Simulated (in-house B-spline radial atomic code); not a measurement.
# Al³⁺: a fraction of an electron removed from 2p

Aim: the energy of Al³⁺ as a fraction of an electron is removed from 2p, to see how far it bends away from a straight line.

The numbers are computed with in-house B-spline radial atomic code version 1 (non-relativistic LC-wPBE, spin-polarised, spherical fractional occupations, point nucleus, basis-set limit), except any that are marked as measured or tabulated.

### Step 1. The atom as given

* element: aluminium (Z = 13)
* charge: +3
* electrons: 10
* configuration: [He] 2s2 2p6
* Hamiltonian: non-relativistic
* nucleus: point

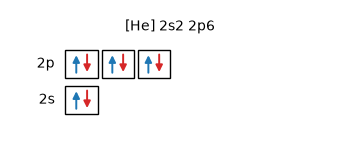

Outer shells as boxes.

Where spins are not typed, each open shell is filled with up spins first.

### Step 2. The start, at fraction 0

Settings, as recorded:

```ini
Z = 13
electrons = 10.0
configuration = [He] 2s2 2p6
hamiltonian = nr
method = lc_wpbe
spin_polarised = True
```

### Step 3. 0.1 electron removed from 2p

Settings, as recorded:

```ini
Z = 13
electrons = 9.9
configuration = [He] 2s2 2p5.9
hamiltonian = nr
method = lc_wpbe
spin_polarised = True
```

### Step 4. 0.21 electron removed from 2p

Settings, as recorded:

```ini
Z = 13
electrons = 9.79
configuration = [He] 2s2 2p5.79
hamiltonian = nr
method = lc_wpbe
spin_polarised = True
```

### Step 5. 0.35 electron removed from 2p

Settings, as recorded:

```ini
Z = 13
electrons = 9.65
configuration = [He] 2s2 2p5.65
hamiltonian = nr
method = lc_wpbe
spin_polarised = True
```

### Step 6. 0.46 electron removed from 2p

Settings, as recorded:

```ini
Z = 13
electrons = 9.54
configuration = [He] 2s2 2p5.54
hamiltonian = nr
method = lc_wpbe
spin_polarised = True
```

### Step 7. 0.5 electron removed from 2p

Settings, as recorded:

```ini
Z = 13
electrons = 9.5
configuration = [He] 2s2 2p5.5
hamiltonian = nr
method = lc_wpbe
spin_polarised = True
```

### Step 8. 0.52 electron removed from 2p

Settings, as recorded:

```ini
Z = 13
electrons = 9.48
configuration = [He] 2s2 2p5.48
hamiltonian = nr
method = lc_wpbe
spin_polarised = True
```

### Step 9. 0.7 electron removed from 2p

Settings, as recorded:

```ini
Z = 13
electrons = 9.3
configuration = [He] 2s2 2p5.3
hamiltonian = nr
method = lc_wpbe
spin_polarised = True
```

### Step 10. 0.77 electron removed from 2p

Settings, as recorded:

```ini
Z = 13
electrons = 9.23
configuration = [He] 2s2 2p5.23
hamiltonian = nr
method = lc_wpbe
spin_polarised = True
```

### Step 11. 0.98 electron removed from 2p

Settings, as recorded:

```ini
Z = 13
electrons = 9.02
configuration = [He] 2s2 2p5.02
hamiltonian = nr
method = lc_wpbe
spin_polarised = True
```

### Step 12. 1 electron removed from 2p

Settings, as recorded:

```ini
Z = 13
electrons = 9.0
configuration = [He] 2s2 2p5
hamiltonian = nr
method = lc_wpbe
spin_polarised = True
```

Before running: How does the energy change with the fraction, and which way and how far does it bend from the straight line between the ends?

**Answer**, as computed:

| fraction | energy change (eV) | less the straight line (eV) | level 2p down (eV) | sum of <r²> (bohr²) |
| --- | --- | --- | --- | --- |
| 0 | 0.0000 | 0.0000 | -110.06 | 3.6887 |
| 0.1 | 11.1458 | -1.2897 | -112.85 | 3.6038 |
| 0.21 | 23.7293 | -2.3852 | -115.95 | 3.5125 |
| 0.35 | 40.2402 | -3.2839 | -119.93 | 3.3996 |
| 0.46 | 53.6063 | -3.5968 | -123.09 | 3.3132 |
| 0.5 | 58.5533 | -3.6241 | -124.25 | 3.2824 |
| 0.52 | 61.0441 | -3.6203 | -124.83 | 3.2670 |
| 0.7 | 83.9872 | -3.0611 | -130.10 | 3.1319 |
| 0.77 | 93.1665 | -2.5867 | -132.17 | 3.0807 |
| 0.98 | 121.5799 | -0.2877 | -138.44 | 2.9316 |
| 1 | 124.3548 | 0.0000 | -139.04 | 2.9177 |

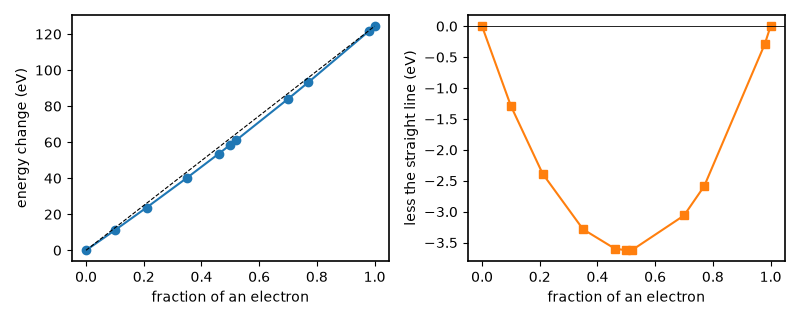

Energy against the fraction, with the straight line between the ends (left), and the difference from it (right).

**Reading.** From fraction 0 to 1 the energy changes by 124.355 eV. It sags under the straight line by up to 3.62 eV (at 0.5); exact theory is straight between whole electron numbers, so this convex bend is an error (delocalisation) that favours fractional charges. Slater's transition state, the slope from the orbital energy at fraction 0.5 (Janak's theorem), gives 124.253 eV for the whole step. The tabulated ionisation energy is 119.992 ± 0.0019 eV (measured; NIST Atomic Spectra Database), so the whole step is off by +4.36 eV, and minus the highest level at fraction 0 (110.06 eV) by -9.93 eV. Here exact exchange is taken at spherical fractional occupations, which leaves self-interaction in open p, d and f shells; that spoils the energies somewhat, at whole numbers too.

**Sources of the measured values.**

From NIST Atomic Spectra Database: ionisation energy of Al³⁺ 119.992 eV.

Time and hardware: 11 timed runs behind this needed 0.07 to 0.23 s of wall time each (median 0.08 s), on one thread (processor not recorded).
